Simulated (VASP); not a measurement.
# GaN: energy above the fitted minimum against volume, fitted and tested on a withheld row

System: GaN, 1 Ga and 1 N in the cell, space group F-43m. From the study “GaN: structure and properties in VASP”.

Method: Birch-Murnaghan fit, r2SCAN with rVV10; plane waves and PAW (VASP 6.6.1). Semilocal functionals usually underestimate gaps. Spin-orbit coupling is left out; it would split some degenerate bands. No search among competing phases was made, and a listed structure need not be the one stable at ambient conditions. All values are for a static lattice at zero temperature.

Results; the value marked ? is withheld:

| volume (Å³/atom) | energy above the fitted minimum (eV/atom) |
| --- | --- |
| 10.677 | ? |
| 10.905 | 0.01260 |
| 11.132 | 0.00319 |
| 11.359 | -0.00001 |
| 11.586 | 0.00249 |
| 11.813 | 0.01010 |
| 12.04 | 0.02226 |

**Question.** Choose a law, fit it, and give the withheld energy above the fitted minimum (volume = 10.677 Å³/atom).

**Law.** Energy against volume follows the Birch–Murnaghan form, which is a polynomial in the Eulerian strain: third order, a cubic in t = (V/11.359)^(−2/3) − 1. In symbols, E = c0 + c1 t + c2 t² + c3 t³, with energy above the fitted minimum in eV/atom.

**Fit.** Least squares on 6 rows gives c0 = 7.2825e-6, c1 = 0.0179441, c2 = 15.8864 and c3 = 1.54418.

| volume (Å³/atom) | t | computed | fit | computed − fit |
| --- | --- | --- | --- | --- |
| 10.905 | 0.027566 | 0.01260 | 0.012606 | -0.000006 |
| 11.132 | 0.013549 | 0.00319 | 0.003170 | 0.000020 |
| 11.359 | 0 | -0.00001 | 0.000007 | -0.000017 |
| 11.586 | -0.013105 | 0.00249 | 0.002497 | -0.000007 |
| 11.813 | -0.025788 | 0.01010 | 0.010083 | 0.000017 |
| 12.04 | -0.038072 | 0.02226 | 0.022266 | -0.000006 |

The slope vanishes at t = -5.65e-4, so the minimum lies at V = 11.359 × (1 + t)^(−3/2) = 11.37 Å³/atom. There B = V d²E/dV² = (4/9)(1 + t)² (d²E/dt²) / V = 199 GPa.

**Prediction.** At volume = 10.677 Å³/atom, t = 0.042143, so the law predicts 0.029094 eV/atom. The computed value is 0.02903 eV/atom, 0.000064 below the prediction. The row lies beyond the fitted rows, so this is an extrapolation. The miss is 4.7 times the rms residual of the fit, 0.000013.

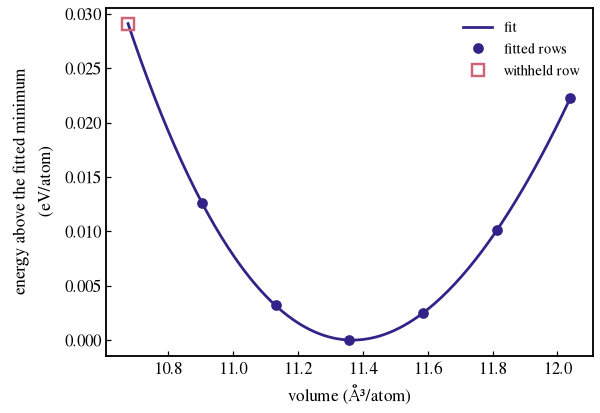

The rows, the fitted law and the withheld row.

Measured cost of this study's runs, whether or not they are used above (VASP, r2SCAN+rVV10, GaN, 2 atoms, cutoff 520 eV), all on 2 MPI ranks of Intel Xeon 6975P-C (Granite Rapids), shared host:

| run | k-mesh | runs | wall time |
| --- | --- | --- | --- |
| cell relaxation | 7×7×7 | 1 | 57 s |
| SCF | 7×7×7 | 8 | 16 to 37 s each |
| SCF and bands | 7×7×7 | 1 | 40 s |
| SCF and DOS | 11×11×11 | 1 | 34 s |
| SCF and field gradients | 7×7×7 | 1 | 25 s |

[Hosts, paths, dates, database ids (printed as entryN), source tags and the programs' standing remarks are cut or masked in the printed files.]

[A measured line is paired with the nearest computed mode of its activity, which favours agreement.]

[In band tables of VASP the shares of atoms and orbitals are scaled to a sum of 1 inside the atoms' spheres.]
